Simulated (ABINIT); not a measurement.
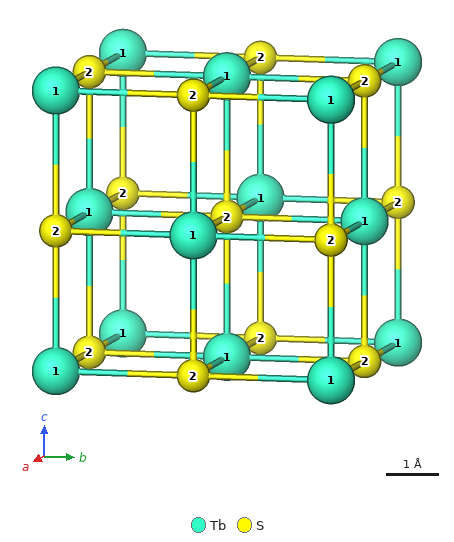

**Figure 1.** The input geometry (ball-and-stick view of the cell 4 times as large as that of the calculation, set on its symmetry axes, seen slightly off an axis; atoms are numbered from 1 in the order of the input). An atom can appear more than once, as a periodic image. Near neighbours in the periodic cell (some may lie outside the picture): Tb has 6 S at 2.76 Å; S has 6 Tb at 2.76 Å.

TbS: geometry relaxation (part 1 of 3)

The run: geometry relaxation of TbS (2 atoms in the cell). Method and program: Kohn-Sham DFT of a periodic cell, LDA, JTH PAW LDA v2.0, spin-polarised (ABINIT 10.8.3).

The structure derives from an entry of the Crystallography Open Database.

**What the program printed**
```
.Version 10.8.3 of ABINIT
 Symmetries : space group Fm -3 m (#225); Bravais cF (face-center cubic)
================================================================================
 Values of the parameters that define the memory need of the present run
     intxc =       0    ionmov =       2      iscf =      17    lmnmax =      32
     lnmax =       8     mgfft =      36  mpssoang =       4    mqgrid =    3001
     natom =       2  nloc_mem =       2    nspden =       2   nspinor =       1
    nsppol =       2      nsym =      48    n1xccc =       1    ntypat =       2
    occopt =       3   xclevel =       1
       mpw =        1536          nfft =       46656          nkpt =          16
 PAW method is used; the additional fine FFT grid is defined by:
   mgfftf=        48    nfftf =    110592
================================================================================
================================================================================

--------------------------------------------------------------------------------
------------- Echo of variables that govern the present computation ------------
--------------------------------------------------------------------------------
 -outvars: echo values of preprocessed input variables --------
            acell      7.3706896757E+00  7.3706896757E+00  7.3706896757E+00 Bohr
              amu      1.58925340E+02  3.20660000E+01
          chkprim           0
      chksymtnons           0
          dilatmx      1.08000000E+00
             ecut      2.00000000E+01 Hartree
           ecutsm      5.00000000E-01 Hartree
           ionmov           2
              ixc           7
         kptrlatt        6    0    0      0    6    0      0    0    6
          kptrlen      4.42241381E+01
            natom           2
            nband          21
            ngfft          36      36      36
          ngfftdg          48      48      48
             nkpt          16
           nspden           2
           nsppol           2
            nstep          80
             nsym          48
            ntime          50
           ntypat           2
           occopt           3
          optcell           2
        pawecutdg      4.00000000E+01 Hartree
           prtden           0
        prtebands           0
           prteig           0
            prtwf           0
            rprim      0.0000000000E+00  7.0710678120E-01  7.0710678120E-01
                       7.0710678120E-01  0.0000000000E+00  7.0710678120E-01
                       7.0710678120E-01  7.0710678120E-01  0.0000000000E+00
          spgroup         225
           spinat      0.0000000000E+00  0.0000000000E+00  6.0000000000E+00
                       0.0000000000E+00  0.0000000000E+00  0.0000000000E+00
           tolmxf      2.00000000E-05
           tolsym      1.00000000E-06
           tolvrs      1.00000000E-10
           tsmear      1.83747000E-03 Hartree
            typat      1  2
           useylm           1
           xangst      0.0000000000E+00  0.0000000000E+00  0.0000000000E+00
                       2.7579999982E+00  2.7579999982E+00  2.7579999982E+00
            xcart      0.0000000000E+00  0.0000000000E+00  0.0000000000E+00
                       5.2118646518E+00  5.2118646518E+00  5.2118646518E+00
             xred      0.0000000000E+00  0.0000000000E+00  0.0000000000E+00
                       5.0000000000E-01  5.0000000000E-01  5.0000000000E-01
            znucl       65.00000   16.00000

================================================================================

 chkinp: Checking input parameters for consistency.

================================================================================
== DATASET  1 ==================================================================

--- !DatasetInfo
iteration_state: {dtset: 1, }
dimensions: {natom: 2, nkpt: 16, mband: 21, nsppol: 2, nspinor: 1, nspden: 2, mpw: 1536, }
cutoff_energies: {ecut:  20.0, pawecutdg:  40.0, }
electrons: {nelect:   2.50000000E+01, charge:   0.00000000E+00, occopt:   3.00000000E+00, tsmear:   1.83747000E-03, }
meta: {optdriver: 0, ionmov: 2, optcell: 2, iscf: 17, paral_kgb: 0, }
...

 Exchange-correlation functional for the present dataset will be:
  LDA: Perdew-Wang 92 LSD fit to Ceperley-Alder data - ixc=7
  J.P.Perdew and Y.Wang, PRB 45, 13244 (1992)

 Real(R)+Recip(G) space primitive vectors, cartesian coordinates (Bohr,Bohr^-1):
 R(1)=  0.0000000  5.2118647  5.2118647  G(1)= -0.0959350  0.0959350  0.0959350
 R(2)=  5.2118647  0.0000000  5.2118647  G(2)=  0.0959350 -0.0959350  0.0959350
 R(3)=  5.2118647  5.2118647  0.0000000  G(3)=  0.0959350  0.0959350 -0.0959350
 Unit cell volume ucvol=  2.8314532E+02 bohr^3
 Angles (23,13,12)=  6.00000000E+01  6.00000000E+01  6.00000000E+01 degrees

 Coarse grid specifications (used for wave-functions):

 getcut: wavevector=  0.0000  0.0000  0.0000  ngfft=  36  36  36
         ecut(hartree)=     23.328   => boxcut(ratio)=   2.24642

 getcut : COMMENT -
  Note that boxcut > 2.2 ; recall that boxcut=Gcut(box)/Gcut(sphere) = 2
  is sufficient for exact treatment of convolution.
  Such a large boxcut is a waste : you could raise ecut
  e.g. ecut=   29.430559 Hartrees makes boxcut=2

 Fine grid specifications (used for densities):

 getcut: wavevector=  0.0000  0.0000  0.0000  ngfft=  48  48  48
         ecut(hartree)=     46.656   => boxcut(ratio)=   2.11794

--- Pseudopotential description ------------------------------------------------
- pspini: atom type   1  psp file is ./Tb.LDA_PW-JTH.xml
 Pseudopotential format is: paw10
 basis_size (lnmax)=  8 (lmn_size= 32), orbitals=   0   0   1   1   2   2   3   3
 Spheres core radius: rc_sph= 2.50265922
 Shapefunction is SIN type: shapef(r)=[sin(pi*r/rshp)/(pi*r/rshp)]**2
 Radius for shape functions =  2.31081678
 Compensation charge density is not taken into account in XC energy/potential

- pspini: atom type   2  psp file is ./S.LDA_PW-JTH.xml
 Pseudopotential format is: paw10
 basis_size (lnmax)=  4 (lmn_size=  8), orbitals=   0   0   1   1
 Spheres core radius: rc_sph= 1.90380259
 Shapefunction is SIN type: shapef(r)=[sin(pi*r/rshp)/(pi*r/rshp)]**2
 Radius for shape functions =  1.40128485
 Compensation charge density is not taken into account in XC energy/potential

   2.27995030E+03                                ecore*ucvol(ha*bohr**3)
--------------------------------------------------------------------------------

================================================================================

=== [ionmov= 2] Broyden-Fletcher-Goldfarb-Shanno method (forces)
================================================================================

--- Iteration: ( 1/50) Internal Cycle: (1/1)
--------------------------------------------------------------------------------

---SELF-CONSISTENT-FIELD CONVERGENCE--------------------------------------------

--- !BeginCycle
iteration_state: {dtset: 1, itime: 1, icycle: 1, }
solver: {iscf: 17, nstep: 80, nline: 4, wfoptalg: 10, }
tolerances: {tolvrs: 1.00E-10, }
...

     iter   Etot(hartree)      deltaE(h)  residm     nres2   difmagsph maxmagsph
 ETOT  1  -148.03817246110    -1.480E+02 2.120E+00 1.663E+03 6.970E-01 6.970E-01
 ETOT  2  -169.16026774352    -2.112E+01 1.142E+00 5.300E+03 1.805E+00 2.502E+00
 ETOT  3  -147.20264105980     2.196E+01 3.281E-01 1.940E+03 2.499E+00 9.080E-02
 ETOT  4  -147.22180908596    -1.917E-02 3.532E-02 1.802E+03 1.091E-02 7.989E-02
 ETOT  5  -145.61508225087     1.607E+00 3.621E-02 1.805E+03 3.493E-03 7.640E-02
 ETOT  6  -144.40807420031     1.207E+00 5.309E-01 3.288E+03 5.192E-01 5.218E-01
 ETOT  7  -141.70390382608     2.704E+00 9.659E+00 4.490E+03 5.601E-01 1.528E-01
 ETOT  8  -142.79532341501    -1.091E+00 3.264E+00 4.923E+03 4.949E-01 4.566E-01
 ETOT  9  -142.13034402720     6.650E-01 3.960E-01 4.706E+03 2.287E+00 1.831E+00
 ETOT 10  -139.94794093287     2.182E+00 6.621E+01 5.156E+03 9.008E+00 7.178E+00
 ETOT 11  -144.49559141562    -4.548E+00 8.650E+00 1.484E+04 5.131E-01 6.665E+00
 ETOT 12  -142.22146074702     2.274E+00 1.175E+01 8.113E+02 6.698E+00 2.341E-01
 ETOT 13  -142.24555762676    -2.410E-02 1.312E+00 1.678E+03 9.900E-01 9.565E-01
 ETOT 14  -141.15732373914     1.088E+00 1.372E+00 6.871E+01 4.536E+00 5.493E+00
 ETOT 15  -141.24446579899    -8.714E-02 2.429E-02 7.262E+01 4.102E-01 5.903E+00
 ETOT 16  -141.25094705738    -6.481E-03 5.635E-01 7.339E+01 2.783E-02 5.875E+00
 ETOT 17  -141.24195566353     8.991E-03 1.891E-01 7.559E+01 9.142E-01 4.961E+00
 ETOT 18  -141.31546183056    -7.351E-02 1.867E-01 2.490E+02 2.369E+00 2.592E+00
 ETOT 19  -141.14098266251     1.745E-01 3.795E-01 3.924E+01 2.501E+00 5.093E+00
 ETOT 20  -141.13427112366     6.712E-03 5.117E-02 4.597E+01 7.491E-01 5.843E+00
 ETOT 21  -141.14630455730    -1.203E-02 8.612E-02 4.857E+01 8.498E-01 4.993E+00
 ETOT 22  -142.80760223242    -1.661E+00 3.219E+00 2.154E+03 4.547E+00 4.454E-01
 ETOT 23  -141.07906582884     1.729E+00 1.379E+00 5.309E+01 4.895E+00 5.341E+00
 ETOT 24  -141.11075898576    -3.169E-02 3.079E-02 6.680E+01 2.177E-01 5.123E+00
 ETOT 25  -141.10960361936     1.155E-03 1.283E-02 4.296E+01 3.553E-01 5.478E+00
 ETOT 26  -141.12106089671    -1.146E-02 2.382E-02 5.556E+01 3.974E-01 5.081E+00
 ETOT 27  -141.09942194680     2.164E-02 5.937E-03 3.782E+01 5.453E-02 5.072E+00
 ETOT 28  -141.08219252834     1.723E-02 5.195E-03 5.470E+01 9.828E-02 4.974E+00
 ETOT 29  -141.08773759723    -5.545E-03 2.000E-02 8.058E+01 1.833E-01 4.790E+00
 ETOT 30  -141.08715627416     5.813E-04 1.057E-03 9.458E+01 1.005E-01 4.690E+00
 ETOT 31  -141.15488888916    -6.773E-02 1.137E-01 8.532E+00 1.135E+00 5.825E+00
 ETOT 32  -141.13471466578     2.017E-02 1.452E-02 1.931E+00 1.016E-01 5.927E+00
 ETOT 33  -141.13636151022    -1.647E-03 1.350E-03 5.187E-01 1.336E-01 5.793E+00
 ETOT 34  -141.14115180263    -4.790E-03 2.270E-03 4.454E-01 1.510E-02 5.791E+00
 ETOT 35  -141.14004082717     1.111E-03 1.006E-03 2.848E-02 1.077E-01 5.683E+00
 ETOT 36  -141.14025125092    -2.104E-04 3.562E-04 4.759E-02 5.469E-02 5.738E+00
 ETOT 37  -141.14021990667     3.134E-05 5.000E-05 9.717E-03 1.869E-02 5.719E+00
 ETOT 38  -141.14023137861    -1.147E-05 1.852E-05 2.907E-03 4.251E-03 5.715E+00
 ETOT 39  -141.14022963818     1.740E-06 8.621E-06 2.812E-04 9.011E-03 5.706E+00
 ETOT 40  -141.14023108261    -1.444E-06 3.725E-06 9.056E-05 1.675E-03 5.708E+00
 ETOT 41  -141.14023153484    -4.522E-07 8.454E-07 2.962E-05 2.019E-03 5.706E+00
 ETOT 42  -141.14023168722    -1.524E-07 3.241E-07 5.666E-06 5.486E-04 5.706E+00
 ETOT 43  -141.14023169291    -5.685E-09 4.584E-08 2.003E-07 3.329E-04 5.707E+00
 ETOT 44  -141.14023169769    -4.784E-09 2.161E-08 2.247E-07 1.571E-04 5.707E+00
 ETOT 45  -141.14023169891    -1.220E-09 6.005E-09 5.825E-07 1.981E-04 5.707E+00
 ETOT 46  -141.14023169818     7.348E-10 6.741E-09 2.803E-08 1.639E-04 5.707E+00
 ETOT 47  -141.14023169825    -7.478E-11 1.748E-09 2.092E-09 3.621E-05 5.707E+00
 ETOT 48  -141.14023169829    -4.437E-11 7.247E-10 2.007E-09 1.583E-06 5.707E+00
 ETOT 49  -141.14023169829     2.046E-12 1.762E-10 2.167E-10 3.064E-06 5.707E+00
 ETOT 50  -141.14023169829    -5.684E-14 1.237E-10 7.164E-11 3.218E-06 5.707E+00

 At SCF step   50       nres2   =  7.16E-11 < tolvrs=  1.00E-10 =>converged.

 Cartesian components of stress tensor (hartree/bohr^3)
  sigma(1 1)=  1.29820563E-04  sigma(3 2)=  0.00000000E+00
  sigma(2 2)=  1.29820563E-04  sigma(3 1)=  0.00000000E+00
  sigma(3 3)=  1.29820563E-04  sigma(2 1)=  0.00000000E+00

--- !ResultsGS
iteration_state: {dtset: 1, itime: 1, icycle: 1, }
comment   : Summary of ground state results
lattice_vectors:
- [  0.0000000,   5.2118647,   5.2118647, ]
- [  5.2118647,   0.0000000,   5.2118647, ]
- [  5.2118647,   5.2118647,   0.0000000, ]
lattice_lengths: [   7.37069,    7.37069,    7.37069, ]
lattice_angles: [ 60.000,  60.000,  60.000, ] # degrees, (23, 13, 12)
lattice_volume:   2.8314532E+02
convergence: {deltae: -5.684E-14, res2:  7.164E-11, residm:  1.237E-10, diffor: null, }
etotal    :  -1.41140232E+02
entropy   :   0.00000000E+00
fermie    :   2.08837974E-01
cartesian_stress_tensor: # hartree/bohr^3
- [  1.29820563E-04,   0.00000000E+00,   0.00000000E+00, ]
- [  0.00000000E+00,   1.29820563E-04,   0.00000000E+00, ]
- [  0.00000000E+00,   0.00000000E+00,   1.29820563E-04, ]
pressure_GPa:  -3.8195E+00
xred      :
- [  0.0000E+00,   0.0000E+00,   0.0000E+00, Tb]
- [  5.0000E-01,   5.0000E-01,   5.0000E-01,  S]
cartesian_forces: # hartree/bohr
- [ -0.00000000E+00,  -0.00000000E+00,  -0.00000000E+00, ]
- [ -0.00000000E+00,  -0.00000000E+00,  -0.00000000E+00, ]
force_length_stats: {min:   0.00000000E+00, max:   0.00000000E+00, mean:   0.00000000E+00, }
...

 Integrated electronic and magnetization densities in atomic spheres:
 ------------------------------------------------------------------------------------------------------------
 Radius=ratsph(iatom), smearing ratsm=  0.0000. Diff(up-dn)=approximate z local magnetic moment.
    Atom    Radius    up_density   dn_density  Total(up+dn)  Diff(up-dn)
    1 Tb   2.50266    11.158133     5.451383     16.609515     5.706750
    2  S   1.90380     1.806928     1.822154      3.629082    -0.015226
 ------------------------------------------------------------------------------------------------------------
  Sum:                12.965061     7.273537     20.238597     5.691524
 Total magnetization (from the atomic spheres):                5.691524
 Total magnetization (exact up - dn):                          5.662310

---OUTPUT-----------------------------------------------------------------------

 Cartesian coordinates (xcart) [bohr]
  0.00000000000000E+00  0.00000000000000E+00  0.00000000000000E+00
  5.21186465180830E+00  5.21186465180830E+00  5.21186465180830E+00
 Reduced coordinates (xred)
  0.00000000000000E+00  0.00000000000000E+00  0.00000000000000E+00
  5.00000000000000E-01  5.00000000000000E-01  5.00000000000000E-01
 Cartesian forces (fcart) [Ha/bohr]; max,rms= 0.00000E+00 0.00000E+00 (free atoms)
 -0.00000000000000E+00 -0.00000000000000E+00 -0.00000000000000E+00
 -0.00000000000000E+00 -0.00000000000000E+00 -0.00000000000000E+00
 Gradient of E wrt nuclear positions in reduced coordinates (gred)
  0.00000000000000E+00  0.00000000000000E+00  0.00000000000000E+00
  0.00000000000000E+00  0.00000000000000E+00  0.00000000000000E+00
 Scale of Primitive Cell (acell) [bohr]
  7.37068967570000E+00  7.37068967570000E+00  7.37068967570000E+00
 Real space primitive translations (rprimd) [bohr]
  0.00000000000000E+00  5.21186465180830E+00  5.21186465180830E+00
  5.21186465180830E+00  0.00000000000000E+00  5.21186465180830E+00
  5.21186465180830E+00  5.21186465180830E+00  0.00000000000000E+00
 Unitary Cell Volume (ucvol) [Bohr^3]=  2.83145316472583E+02
 Angles (23,13,12)= [degrees]
  6.00000000000000E+01  6.00000000000000E+01  6.00000000000000E+01
 Lengths [Bohr]
  7.37068967584023E+00  7.37068967584023E+00  7.37068967584023E+00
 Stress tensor in cartesian coordinates (strten) [Ha/bohr^3]
  1.29820563499760E-04  0.00000000000000E+00  0.00000000000000E+00
  0.00000000000000E+00  1.29820563499757E-04  0.00000000000000E+00
  0.00000000000000E+00  0.00000000000000E+00  1.29820563499777E-04
 Total energy (etotal) [Ha]= -1.41140231698293E+02

--- Iteration: ( 2/50) Internal Cycle: (1/1)
--------------------------------------------------------------------------------

---SELF-CONSISTENT-FIELD CONVERGENCE--------------------------------------------
```

Cost: the LDA cell relaxation behind this (2 atoms in its input) took 6 min (wall time) on one thread of Arm Neoverse V1. Command: `abinit run.abi > log 2>&1`. The host was shared with other jobs.
